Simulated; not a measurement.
Single-point calculation of C₂H₂B (charge +1)

C₂H₂B, charge +1, computed with RKS B3LYP-D4/def2-TZVPP.

The geometry comes from this level: PBE0-D4/def2-TZVP.

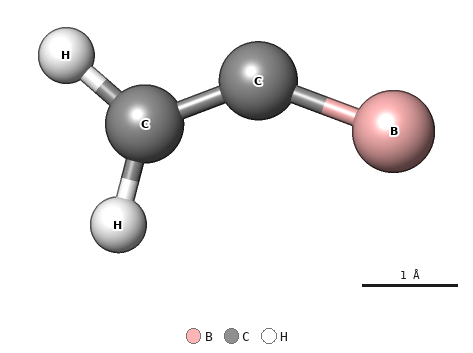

Figure 1. The structure (ball-and-stick view, seen on its broad side). Bond lengths as drawn: B–C 1.53 Å, C–C 1.29 Å and C–H 1.10 Å.

Summary:

| quantity | value |
| --- | --- |
| outcome | converged |
| total energy | −2768.9547 eV |
| mean-field energy | −2768.8655 eV |
| dispersion energy | −0.0891 eV |
| SCF solution under orbital rotations | stable |
| hardware | 2 threads of Arm Neoverse V2, 23 GiB of memory available, shared host |
| wall time | 0.85 s (CPU time 1.6 s) |
| peak memory | 0.14 GiB |

The input:
```yaml
crystal:
  periodic: [false, false, false]
  atoms:
    - {symbol: B, position_ang: [-0.442593, 1.115604, -1.239031]}
    - {symbol: C, position_ang: [-0.311502, -0.987585, 0.361985]}
    - {symbol: C, position_ang: [-0.210190, 0.247693, 0.003853]}
    - {symbol: H, position_ang: [-0.645930, -1.807839, -0.284320]}
    - {symbol: H, position_ang: [-0.044969, -1.259355, 1.395716]}
basis:
  gaussian: {orbitals: def2-TZVPP}
total_charge: 1
hamiltonian: {xc: {name: B3LYP}, dispersion: d4}
```

Command:
```bash
dft run in.yaml --threads 2 --pin off --events-out ev --progress --plain --max-ram 4352MiB
```

Output:
```
Functional definition: B3LYP
  name "B3LYP"
  cite "Stephens, Devlin, Chabalowski & Frisch, J. Phys. Chem. 98, 11623 (1994) doi:10.1021/j100096a001"
  cite "Becke, Phys. Rev. A 38, 3098 (1988) doi:10.1103/PhysRevA.38.3098"
  cite "Lee, Yang & Parr, Phys. Rev. B 37, 785 (1988) doi:10.1103/PhysRevB.37.785"
  cite "Vosko, Wilk & Nusair, Can. J. Phys. 58, 1200 (1980) doi:10.1139/p80-159"
  parameter a0 = 0.2
  parameter ax = 0.72
  parameter ac = 0.81
  exchange = (1 - a0 - ax)*slater_x + ax*b88_x + a0*exact_x
  correlation = (1 - ac)*vwn_rpa_c + ac*lyp_c
647 factors; their error is unknown
mean field evaluation 1: about -2740.0915 eV, gradient 9.3e1 eV
mean field evaluation 2: about -2539.7643 eV, gradient 2.2e2 eV
mean field evaluation 4: about -2762.6822 eV, gradient 4.1e1 eV
mean field evaluation 8: about -2768.8658 eV, gradient 4.6e-1 eV
mean field evaluation 16: about -2768.8653 eV, gradient 2.6e-4 eV
mean field -2768.86533291 eV, -101.7539241800 hartree, gradient 4.6e-5 eV, S^2 0.000000; 0 other end points of the search recorded, 0 dependent functions left out
reference -2768.86554694 eV, -101.7539320457 hartree; 9, 9 occupied and 112, 112 virtual orbitals, 647 factors
Total energy: -2768.95466312 eV, -101.7572070048 hartree
```
